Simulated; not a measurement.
# B₂O (triplet): PBE, r2SCAN, B97M-V, PBE0, B3LYP over vertical spin and charge gaps and displaced geometries, cc-pVDZ, part 2 of 3

Gaussian basis; cc-pVDZ, all electrons in the functionals. The steps go on from the part before.

## 16. B97M-V, charge 0, triplet

in.yaml reads:

```yaml
crystal:
  periodic: [false, false, false]
  atoms:
    - {symbol: B, position_ang: [0.000000, 0.000000, 1.320500]}
    - {symbol: O, position_ang: [0.000000, 0.000000, -0.008600]}
    - {symbol: B, position_ang: [0.000000, 0.000000, -1.311900]}
basis:
  gaussian: {orbitals: cc-pVDZ}
magnetization: {spin_polarized: true, initial_magnetization: 2}
hamiltonian: {xc: {name: B97M-V}}
```

Command:

```
dft run in.yaml --threads 1 --pin off --events-out ev --progress --plain --max-ram 2393MiB
```

Output, cut to the lines that bear on the results:

```text
Functional definition: B97M-V
  name "B97M-V"
  cite "Mardirossian & Head-Gordon, J. Chem. Phys. 142, 074111 (2015) doi:10.1063/1.4907719"
  cite "Becke, J. Chem. Phys. 107, 8554 (1997) doi:10.1063/1.475007"
  cite "Vydrov & Van Voorhis, J. Chem. Phys. 133, 244103 (2010) doi:10.1063/1.3521275"
  # Of w^i u^j: cxij and so on, Table III.
[...]
  gx(w, u) = cx00 + cx01*u + cx02*u^2 + (cx10 + cx11*u)*w
[...]
  gos(w, u) = cos00 + cos01*u + cos03*u^3 + cos10*w + cos32*w^3*u^2
[...]
      + integral(e_c_pw_mod_opposite_spin*gos(b97_w_opposite, b97_u_opposite)) + vv10(b, c)
443 factors; their error is unknown
[...]
mean field -3394.29833521 eV, -124.7381630810 hartree, gradient 2.3e-5 eV, S^2 2.009971; 8 other end points of the search recorded, 0 dependent functions left out
reference -3394.29837812 eV, -124.7381646578 hartree; 10, 8 occupied and 32, 34 virtual orbitals, 443 factors
Total energy: -3394.29837812 eV, -124.7381646578 hartree
```

It took 6.5 s on 1 thread of Intel Xeon 6975P-C, shared host.

From the report: ⟨S²⟩ of the determinant 2.010 (pure triplet: 2.00).

## 17. B97M-V, charge 0, quintet

in.yaml: that of step 16 with these lines changed.

```diff
@@ -8,3 +8,3 @@
   gaussian: {orbitals: cc-pVDZ}
-magnetization: {spin_polarized: true, initial_magnetization: 2}
+magnetization: {spin_polarized: true, initial_magnetization: 4}
 hamiltonian: {xc: {name: B97M-V}}
```

Same command.

Output, cut to the lines that bear on the results:

```text
Functional definition: B97M-V
  name "B97M-V"
  cite "Mardirossian & Head-Gordon, J. Chem. Phys. 142, 074111 (2015) doi:10.1063/1.4907719"
  cite "Becke, J. Chem. Phys. 107, 8554 (1997) doi:10.1063/1.475007"
  cite "Vydrov & Van Voorhis, J. Chem. Phys. 133, 244103 (2010) doi:10.1063/1.3521275"
  # Of w^i u^j: cxij and so on, Table III.
[...]
  gx(w, u) = cx00 + cx01*u + cx02*u^2 + (cx10 + cx11*u)*w
[...]
  gos(w, u) = cos00 + cos01*u + cos03*u^3 + cos10*w + cos32*w^3*u^2
[...]
      + integral(e_c_pw_mod_opposite_spin*gos(b97_w_opposite, b97_u_opposite)) + vv10(b, c)
443 factors; their error is unknown
[...]
mean field -3392.32762705 eV, -124.6657408917 hartree, gradient 3.7e-5 eV, S^2 6.028568; 0 other end points of the search recorded, 0 dependent functions left out
reference -3392.32767148 eV, -124.6657425248 hartree; 11, 7 occupied and 31, 35 virtual orbitals, 443 factors
Total energy: -3392.32767148 eV, -124.6657425248 hartree
```

Wall time 1.6 s (1 thread of Intel Xeon 6975P-C, shared host).

From the report: ⟨S²⟩ of the determinant 6.029 (pure quintet: 6.00).

From charge 0, triplet: +190.1 kJ/mol.

## 18. B97M-V, displaced geometry v1

in.yaml reads:

```yaml
crystal:
  periodic: [false, false, false]
  atoms:
    - {symbol: B, position_ang: [-0.015433, -0.009008, 1.342140]}
    - {symbol: O, position_ang: [-0.016266, -0.025151, 0.001887]}
    - {symbol: B, position_ang: [0.031698, 0.034159, -1.344027]}
basis:
  gaussian: {orbitals: cc-pVDZ}
magnetization: {spin_polarized: true, initial_magnetization: 2}
hamiltonian: {xc: {name: B97M-V}}
```

Launched as before.

Output, cut to the lines that bear on the results:

```text
Functional definition: B97M-V
  name "B97M-V"
  cite "Mardirossian & Head-Gordon, J. Chem. Phys. 142, 074111 (2015) doi:10.1063/1.4907719"
  cite "Becke, J. Chem. Phys. 107, 8554 (1997) doi:10.1063/1.475007"
  cite "Vydrov & Van Voorhis, J. Chem. Phys. 133, 244103 (2010) doi:10.1063/1.3521275"
  # Of w^i u^j: cxij and so on, Table III.
[...]
  gx(w, u) = cx00 + cx01*u + cx02*u^2 + (cx10 + cx11*u)*w
[...]
  gos(w, u) = cos00 + cos01*u + cos03*u^3 + cos10*w + cos32*w^3*u^2
[...]
      + integral(e_c_pw_mod_opposite_spin*gos(b97_w_opposite, b97_u_opposite)) + vv10(b, c)
443 factors; their error is unknown
[...]
mean field -3394.28853982 eV, -124.7378031070 hartree, gradient 2.0e-6 eV, S^2 2.010447; 11 other end points of the search recorded, 0 dependent functions left out
reference -3394.28858300 eV, -124.7378046939 hartree; 10, 8 occupied and 32, 34 virtual orbitals, 443 factors
Total energy: -3394.28858300 eV, -124.7378046939 hartree
```

It took 27 s on 1 thread of Intel Xeon 6975P-C, shared host.

From the report: ⟨S²⟩ of the determinant 2.010 (pure triplet: 2.00).

From charge 0, triplet: +0.9 kJ/mol.

## 19. B97M-V, displaced geometry v2

in.yaml reads:

```yaml
crystal:
  periodic: [false, false, false]
  atoms:
    - {symbol: B, position_ang: [0.084376, 0.005225, 1.315498]}
    - {symbol: O, position_ang: [-0.080498, 0.013599, -0.002009]}
    - {symbol: B, position_ang: [-0.003878, -0.018825, -1.313489]}
basis:
  gaussian: {orbitals: cc-pVDZ}
magnetization: {spin_polarized: true, initial_magnetization: 2}
hamiltonian: {xc: {name: B97M-V}}
```

Same command.

Output, cut to the lines that bear on the results:

```text
Functional definition: B97M-V
  name "B97M-V"
  cite "Mardirossian & Head-Gordon, J. Chem. Phys. 142, 074111 (2015) doi:10.1063/1.4907719"
  cite "Becke, J. Chem. Phys. 107, 8554 (1997) doi:10.1063/1.475007"
  cite "Vydrov & Van Voorhis, J. Chem. Phys. 133, 244103 (2010) doi:10.1063/1.3521275"
  # Of w^i u^j: cxij and so on, Table III.
[...]
  gx(w, u) = cx00 + cx01*u + cx02*u^2 + (cx10 + cx11*u)*w
[...]
  gos(w, u) = cos00 + cos01*u + cos03*u^3 + cos10*w + cos32*w^3*u^2
[...]
      + integral(e_c_pw_mod_opposite_spin*gos(b97_w_opposite, b97_u_opposite)) + vv10(b, c)
443 factors; their error is unknown
[...]
mean field -3394.29674485 eV, -124.7381046364 hartree, gradient 1.9e-6 eV, S^2 2.010425; 11 other end points of the search recorded, 0 dependent functions left out
reference -3394.29678774 eV, -124.7381062125 hartree; 10, 8 occupied and 32, 34 virtual orbitals, 443 factors
Total energy: -3394.29678774 eV, -124.7381062125 hartree
```

Run time: 16 s. Hardware: 1 thread of Intel Xeon 6975P-C, shared host.

From the report: ⟨S²⟩ of the determinant 2.010 (pure triplet: 2.00).

From charge 0, triplet: +0.2 kJ/mol.

## 20. PBE0, charge 0, triplet

in.yaml reads:

```yaml
crystal:
  periodic: [false, false, false]
  atoms:
    - {symbol: B, position_ang: [0.000000, 0.000000, 1.320500]}
    - {symbol: O, position_ang: [0.000000, 0.000000, -0.008600]}
    - {symbol: B, position_ang: [0.000000, 0.000000, -1.311900]}
basis:
  gaussian: {orbitals: cc-pVDZ}
magnetization: {spin_polarized: true, initial_magnetization: 2}
hamiltonian: {xc: {name: PBE0}}
output: {orbitals: {seedname: orbitals}}
```

Launched as before.

Output, cut to the lines that bear on the results:

```text
Functional definition: PBE0
  name "PBE0"
  cite "Adamo & Barone, J. Chem. Phys. 110, 6158 (1999) doi:10.1063/1.478522"
  cite "Perdew, Burke & Ernzerhof, Phys. Rev. Lett. 77, 3865 (1996) doi:10.1103/PhysRevLett.77.3865"
  parent pbe
[...]
393 factors; integrals over basis functions are off by at most 7.0e-4 eV
[...]
mean field -3390.09191105 eV, -124.5835798441 hartree, gradient 6.4e-5 eV, S^2 2.005635; 1 other end points of the search recorded, 0 dependent functions left out
reference -3390.09193342 eV, -124.5835806663 hartree; 10, 8 occupied and 32, 34 virtual orbitals, 393 factors
Total energy: -3390.09193342 eV, -124.5835806663 hartree
```

Run time: 0.69 s. Hardware: 1 thread of Intel Xeon 6975P-C, shared host.

From the report: ⟨S²⟩ of the determinant 2.006 (pure triplet: 2.00).

## 21. PBE0, charge 0, singlet

in.yaml: that of step 20 with these lines changed.

```diff
@@ -8,4 +8,3 @@
   gaussian: {orbitals: cc-pVDZ}
-magnetization: {spin_polarized: true, initial_magnetization: 2}
 hamiltonian: {xc: {name: PBE0}}
-output: {orbitals: {seedname: orbitals}}
+output: {forces: true, orbitals: {seedname: orbitals}}
```

Same command.

Output, cut to the lines that bear on the results:

```text
Functional definition: PBE0
  name "PBE0"
  cite "Adamo & Barone, J. Chem. Phys. 110, 6158 (1999) doi:10.1063/1.478522"
  cite "Perdew, Burke & Ernzerhof, Phys. Rev. Lett. 77, 3865 (1996) doi:10.1103/PhysRevLett.77.3865"
  parent pbe
[...]
393 factors; integrals over basis functions are off by at most 7.0e-4 eV
[...]
reference -3392.57781415 eV, -124.6749350981 hartree; 9, 9 occupied and 33, 33 virtual orbitals, 393 factors
Total energy: -3392.57781415 eV, -124.6749350981 hartree
Atom 0 at     0.000000     0.000000     1.320500 Å, force     0.000000     0.000000     0.289026 eV/Å
Atom 1 at     0.000000     0.000000    -0.008600 Å, force    -0.000000    -0.000000     1.046779 eV/Å
Atom 2 at     0.000000     0.000000    -1.311900 Å, force     0.000000     0.000000    -1.335805 eV/Å
Dipole moment:    -0.000000     0.000000     0.040121 e Å
```

Run time: 0.36 s. Hardware: 1 thread of Intel Xeon 6975P-C, shared host.

From charge 0, triplet: -239.9 kJ/mol.

## 22. PBE0, charge 0, quintet

in.yaml: that of step 21 with these lines changed.

```diff
@@ -8,2 +8,3 @@
   gaussian: {orbitals: cc-pVDZ}
+magnetization: {spin_polarized: true, initial_magnetization: 4}
 hamiltonian: {xc: {name: PBE0}}
```

Launched as before.

Output:

```text
Functional definition: PBE0
  name "PBE0"
  cite "Adamo & Barone, J. Chem. Phys. 110, 6158 (1999) doi:10.1063/1.478522"
  cite "Perdew, Burke & Ernzerhof, Phys. Rev. Lett. 77, 3865 (1996) doi:10.1103/PhysRevLett.77.3865"
  parent pbe
  parameter a = 0.25
  parameter kappa = 0.804
  parameter beta = 0.06672455060314922
  exchange = (1 - a)*pbe_x(kappa = kappa, mu = beta*pi^2/3) + a*exact_x
  correlation = pbe_c(beta = beta)
393 factors; integrals over basis functions are off by at most 7.0e-4 eV
mean field evaluation 1: about -3385.3923 eV, gradient 2.6e1 eV
mean field evaluation 2: about -3380.0611 eV, gradient 4.8e1 eV
mean field evaluation 4: about -3388.2747 eV, gradient 9.6e-1 eV
mean field evaluation 8: about -3388.4091 eV, gradient 4.6e-2 eV
mean field evaluation 16: about -3388.4091 eV, gradient 6.2e-5 eV
mean field -3388.40911909 eV, -124.5217383802 hartree, gradient 6.2e-5 eV, S^2 6.038459; 1 other end points of the search recorded, 0 dependent functions left out
the calculation of the forces begins
reference -3388.40913970 eV, -124.5217391377 hartree; 11, 7 occupied and 31, 35 virtual orbitals, 393 factors
Total energy: -3388.40913970 eV, -124.5217391377 hartree
Atom 0 at     0.000000     0.000000     1.320500 Å, force     0.000000    -0.000000    -1.047385 eV/Å
Atom 1 at     0.000000     0.000000    -0.008600 Å, force    -0.000000     0.000000     0.715754 eV/Å
Atom 2 at     0.000000     0.000000    -1.311900 Å, force     0.000000    -0.000000     0.331631 eV/Å
Dipole moment:    -0.000000     0.000000    -0.042118 e Å
```

Run time: 0.63 s. Hardware: 1 thread of Intel Xeon 6975P-C, shared host.

From the report: ⟨S²⟩ of the determinant 6.038 (pure quintet: 6.00).

From charge 0, triplet: +162.4 kJ/mol.

## 23. PBE0, charge 1, doublet

in.yaml: that of step 22 with these lines changed.

```diff
@@ -8,3 +8,4 @@
   gaussian: {orbitals: cc-pVDZ}
-magnetization: {spin_polarized: true, initial_magnetization: 4}
+total_charge: 1
+magnetization: {spin_polarized: true, initial_magnetization: 1}
 hamiltonian: {xc: {name: PBE0}}
```

Launched as before.

Output:

```text
Functional definition: PBE0
  name "PBE0"
  cite "Adamo & Barone, J. Chem. Phys. 110, 6158 (1999) doi:10.1063/1.478522"
  cite "Perdew, Burke & Ernzerhof, Phys. Rev. Lett. 77, 3865 (1996) doi:10.1103/PhysRevLett.77.3865"
  parent pbe
  parameter a = 0.25
  parameter kappa = 0.804
  parameter beta = 0.06672455060314922
  exchange = (1 - a)*pbe_x(kappa = kappa, mu = beta*pi^2/3) + a*exact_x
  correlation = pbe_c(beta = beta)
393 factors; integrals over basis functions are off by at most 7.0e-4 eV
mean field evaluation 1: about -3369.1918 eV, gradient 6.1e1 eV
mean field evaluation 2: about -3331.1468 eV, gradient 1.1e2 eV
mean field evaluation 4: about -3382.1704 eV, gradient 6.8e0 eV
mean field evaluation 8: about -3382.5853 eV, gradient 3.5e-1 eV
mean field evaluation 16: about -3382.5864 eV, gradient 2.0e-4 eV
mean field -3382.58638288 eV, -124.3077567715 hartree, gradient 2.1e-5 eV, S^2 0.758902; 1 other end points of the search recorded, 0 dependent functions left out
the calculation of the forces begins
reference -3382.58640428 eV, -124.3077575580 hartree; 9, 8 occupied and 33, 34 virtual orbitals, 393 factors
Total energy: -3382.58640428 eV, -124.3077575580 hartree
Atom 0 at     0.000000     0.000000     1.320500 Å, force     0.000000     0.000000     0.452749 eV/Å
Atom 1 at     0.000000     0.000000    -0.008600 Å, force    -0.000000    -0.000000     0.171121 eV/Å
Atom 2 at     0.000000     0.000000    -1.311900 Å, force     0.000000    -0.000000    -0.623869 eV/Å
Dipole moment:    -0.000000     0.000000    -0.091459 e Å
```

It took 0.66 s on 1 thread of Intel Xeon 6975P-C, shared host.

From the report: ⟨S²⟩ of the determinant 0.759 (pure doublet: 0.75).

From charge 0, triplet: +724.2 kJ/mol.

## 24. PBE0, charge 1, quartet

in.yaml: that of step 23 with these lines changed.

```diff
@@ -9,4 +9,4 @@
 total_charge: 1
-magnetization: {spin_polarized: true, initial_magnetization: 1}
+magnetization: {spin_polarized: true, initial_magnetization: 3}
 hamiltonian: {xc: {name: PBE0}}
-output: {forces: true, orbitals: {seedname: orbitals}}
+output: {orbitals: {seedname: orbitals}}
```

Same command.

Output, cut to the lines that bear on the results:

```text
Functional definition: PBE0
  name "PBE0"
  cite "Adamo & Barone, J. Chem. Phys. 110, 6158 (1999) doi:10.1063/1.478522"
  cite "Perdew, Burke & Ernzerhof, Phys. Rev. Lett. 77, 3865 (1996) doi:10.1103/PhysRevLett.77.3865"
  parent pbe
[...]
393 factors; integrals over basis functions are off by at most 7.0e-4 eV
[...]
mean field -3381.05564093 eV, -124.2515030423 hartree, gradient 2.9e-5 eV, S^2 3.771564; 0 other end points of the search recorded, 0 dependent functions left out
reference -3381.05566868 eV, -124.2515040622 hartree; 10, 7 occupied and 32, 35 virtual orbitals, 393 factors
Total energy: -3381.05566868 eV, -124.2515040622 hartree
```

Wall time 0.63 s (1 thread of Intel Xeon 6975P-C, shared host).

From the report: ⟨S²⟩ of the determinant 3.772 (pure quartet: 3.75).

From charge 0, triplet: +871.9 kJ/mol.

## 25. PBE0, displaced geometry v1

in.yaml reads:

```yaml
crystal:
  periodic: [false, false, false]
  atoms:
    - {symbol: B, position_ang: [-0.015433, -0.009008, 1.342140]}
    - {symbol: O, position_ang: [-0.016266, -0.025151, 0.001887]}
    - {symbol: B, position_ang: [0.031698, 0.034159, -1.344027]}
basis:
  gaussian: {orbitals: cc-pVDZ}
magnetization: {spin_polarized: true, initial_magnetization: 2}
hamiltonian: {xc: {name: PBE0}}
output: {forces: true, orbitals: {seedname: orbitals}}
```

Same command.

Output:

```text
Functional definition: PBE0
  name "PBE0"
  cite "Adamo & Barone, J. Chem. Phys. 110, 6158 (1999) doi:10.1063/1.478522"
  cite "Perdew, Burke & Ernzerhof, Phys. Rev. Lett. 77, 3865 (1996) doi:10.1103/PhysRevLett.77.3865"
  parent pbe
  parameter a = 0.25
  parameter kappa = 0.804
  parameter beta = 0.06672455060314922
  exchange = (1 - a)*pbe_x(kappa = kappa, mu = beta*pi^2/3) + a*exact_x
  correlation = pbe_c(beta = beta)
393 factors; integrals over basis functions are off by at most 6.8e-4 eV
mean field evaluation 1: about -3387.4088 eV, gradient 2.5e1 eV
mean field evaluation 2: about -3381.5584 eV, gradient 4.8e1 eV
mean field evaluation 4: about -3389.7316 eV, gradient 1.8e0 eV
mean field evaluation 8: about -3389.8346 eV, gradient 1.1e-1 eV
mean field evaluation 16: about -3390.0754 eV, gradient 7.2e-1 eV
mean field evaluation 32: about -3390.0862 eV, gradient 1.0e-8 eV
mean field -3390.08619163 eV, -124.5833696595 hartree, gradient 1.6e-10 eV, S^2 2.006105; 3 other end points of the search recorded, 0 dependent functions left out
the calculation of the forces begins
reference -3390.08621419 eV, -124.5833704886 hartree; 10, 8 occupied and 32, 34 virtual orbitals, 393 factors
Total energy: -3390.08621419 eV, -124.5833704886 hartree
Atom 0 at    -0.015433    -0.009008     1.342140 Å, force    -0.006915    -0.020738    -0.905706 eV/Å
Atom 1 at    -0.016266    -0.025151     0.001887 Å, force     0.029254     0.050329     0.456335 eV/Å
Atom 2 at     0.031698     0.034159    -1.344027 Å, force    -0.022339    -0.029590     0.449371 eV/Å
Dipole moment:     0.007237     0.005264    -0.535607 e Å
```

Wall time 2.5 s (1 thread of Intel Xeon 6975P-C, shared host).

From the report: ⟨S²⟩ of the determinant 2.006 (pure triplet: 2.00).

From charge 0, triplet: +0.6 kJ/mol.

Orbitals, density, ELF and potential are computed afterwards from the orbital file.

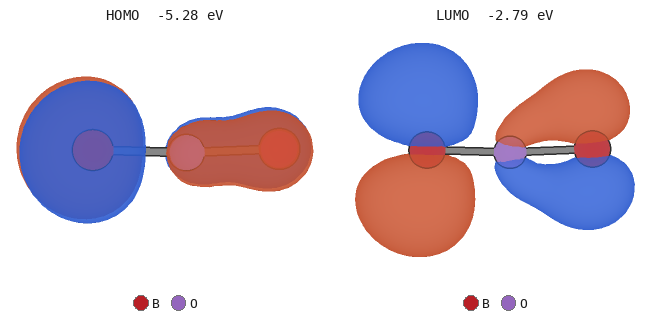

Frontier orbitals at PBE0/cc-pVDZ (alpha spin); each surface holds 70 % of the orbital's density, blue and red mark the sign.

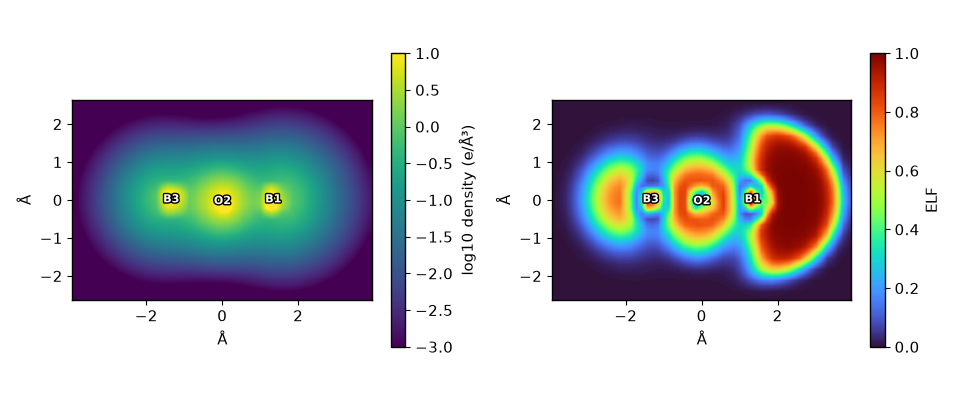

Density (left) and ELF (right) in a plane through or near 3 of the atoms.

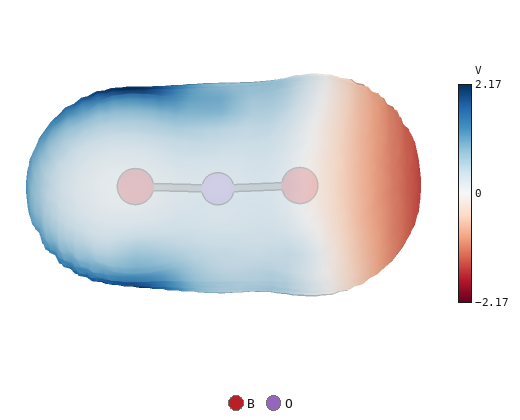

Electrostatic potential on the surface of density 0.002 e/bohr³; red is low, blue high. It runs from -1.45 V near B1 to 2.17 V near B3.

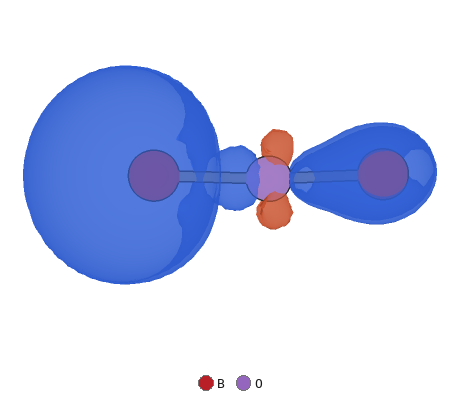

Spin density at ±0.03 e/Å³ (alpha excess blue, beta excess red).

## 26. PBE0, displaced geometry v2

in.yaml reads:

```yaml
crystal:
  periodic: [false, false, false]
  atoms:
    - {symbol: B, position_ang: [0.084376, 0.005225, 1.315498]}
    - {symbol: O, position_ang: [-0.080498, 0.013599, -0.002009]}
    - {symbol: B, position_ang: [-0.003878, -0.018825, -1.313489]}
basis:
  gaussian: {orbitals: cc-pVDZ}
magnetization: {spin_polarized: true, initial_magnetization: 2}
hamiltonian: {xc: {name: PBE0}}
output: {forces: true, orbitals: {seedname: orbitals}}
```

Launched as before.

Output:

```text
Functional definition: PBE0
  name "PBE0"
  cite "Adamo & Barone, J. Chem. Phys. 110, 6158 (1999) doi:10.1063/1.478522"
  cite "Perdew, Burke & Ernzerhof, Phys. Rev. Lett. 77, 3865 (1996) doi:10.1103/PhysRevLett.77.3865"
  parent pbe
  parameter a = 0.25
  parameter kappa = 0.804
  parameter beta = 0.06672455060314922
  exchange = (1 - a)*pbe_x(kappa = kappa, mu = beta*pi^2/3) + a*exact_x
  correlation = pbe_c(beta = beta)
393 factors; integrals over basis functions are off by at most 6.8e-4 eV
mean field evaluation 1: about -3387.4123 eV, gradient 2.5e1 eV
mean field evaluation 2: about -3382.1307 eV, gradient 4.6e1 eV
mean field evaluation 4: about -3389.7090 eV, gradient 2.7e0 eV
mean field evaluation 8: about -3389.8458 eV, gradient 1.9e-1 eV
mean field evaluation 16: about -3390.0905 eV, gradient 1.5e-2 eV
mean field evaluation 32: about -3390.0845 eV, gradient 3.1e-2 eV
mean field -3390.09055879 eV, -124.5835301495 hartree, gradient 5.1e-9 eV, S^2 2.006170; 3 other end points of the search recorded, 0 dependent functions left out
the calculation of the forces begins
reference -3390.09058136 eV, -124.5835309789 hartree; 10, 8 occupied and 32, 34 virtual orbitals, 393 factors
Total energy: -3390.09058136 eV, -124.5835309789 hartree
Atom 0 at     0.084376     0.005225     1.315498 Å, force     0.021842     0.004317     0.540385 eV/Å
Atom 1 at    -0.080498     0.013599    -0.002009 Å, force     0.010446    -0.006304    -0.305810 eV/Å
Atom 2 at    -0.003878    -0.018825    -1.313489 Å, force    -0.032288     0.001988    -0.234575 eV/Å
Dipole moment:     0.003033     0.007630     0.549068 e Å
```

Run time: 1.8 s. Hardware: 1 thread of Intel Xeon 6975P-C, shared host.

From the report: ⟨S²⟩ of the determinant 2.006 (pure triplet: 2.00).

From charge 0, triplet: +0.1 kJ/mol.

## 27. B3LYP, charge 0, triplet

in.yaml reads:

```yaml
crystal:
  periodic: [false, false, false]
  atoms:
    - {symbol: B, position_ang: [0.000000, 0.000000, 1.320500]}
    - {symbol: O, position_ang: [0.000000, 0.000000, -0.008600]}
    - {symbol: B, position_ang: [0.000000, 0.000000, -1.311900]}
basis:
  gaussian: {orbitals: cc-pVDZ}
magnetization: {spin_polarized: true, initial_magnetization: 2}
hamiltonian: {xc: {name: B3LYP}}
```

Launched as before.

Output, cut to the lines that bear on the results:

```text
Functional definition: B3LYP
  name "B3LYP"
  cite "Stephens, Devlin, Chabalowski & Frisch, J. Phys. Chem. 98, 11623 (1994) doi:10.1021/j100096a001"
  cite "Becke, Phys. Rev. A 38, 3098 (1988) doi:10.1103/PhysRevA.38.3098"
  cite "Lee, Yang & Parr, Phys. Rev. B 37, 785 (1988) doi:10.1103/PhysRevB.37.785"
  cite "Vosko, Wilk & Nusair, Can. J. Phys. 58, 1200 (1980) doi:10.1139/p80-159"
[...]
393 factors; integrals over basis functions are off by at most 7.0e-4 eV
[...]
mean field -3394.44812722 eV, -124.7436678359 hartree, gradient 1.4e-5 eV, S^2 2.005574; 2 other end points of the search recorded, 0 dependent functions left out
reference -3394.44831727 eV, -124.7436748199 hartree; 10, 8 occupied and 32, 34 virtual orbitals, 393 factors
Total energy: -3394.44831727 eV, -124.7436748199 hartree
```

Wall time 1.1 s (1 thread of Intel Xeon 6975P-C, shared host).

From the report: ⟨S²⟩ of the determinant 2.006 (pure triplet: 2.00).

## 28. B3LYP, charge 0, singlet

in.yaml: that of step 27 with these lines changed.

```diff
@@ -8,3 +8,2 @@
   gaussian: {orbitals: cc-pVDZ}
-magnetization: {spin_polarized: true, initial_magnetization: 2}
 hamiltonian: {xc: {name: B3LYP}}
```

The command is unchanged.

Output, cut to the lines that bear on the results:

```text
Functional definition: B3LYP
  name "B3LYP"
  cite "Stephens, Devlin, Chabalowski & Frisch, J. Phys. Chem. 98, 11623 (1994) doi:10.1021/j100096a001"
  cite "Becke, Phys. Rev. A 38, 3098 (1988) doi:10.1103/PhysRevA.38.3098"
  cite "Lee, Yang & Parr, Phys. Rev. B 37, 785 (1988) doi:10.1103/PhysRevB.37.785"
  cite "Vosko, Wilk & Nusair, Can. J. Phys. 58, 1200 (1980) doi:10.1139/p80-159"
[...]
443 factors; their error is unknown
[...]
mean field -3397.10837328 eV, -124.8414300752 hartree, gradient 3.1e-5 eV, S^2 0.000000; 0 other end points of the search recorded, 0 dependent functions left out
reference -3397.10856080 eV, -124.8414369665 hartree; 9, 9 occupied and 33, 33 virtual orbitals, 443 factors
Total energy: -3397.10856080 eV, -124.8414369665 hartree
```

Run time: 0.24 s. Hardware: 1 thread of Intel Xeon 6975P-C, shared host.

From charge 0, triplet: -256.7 kJ/mol.

[end of part 2 of 3]
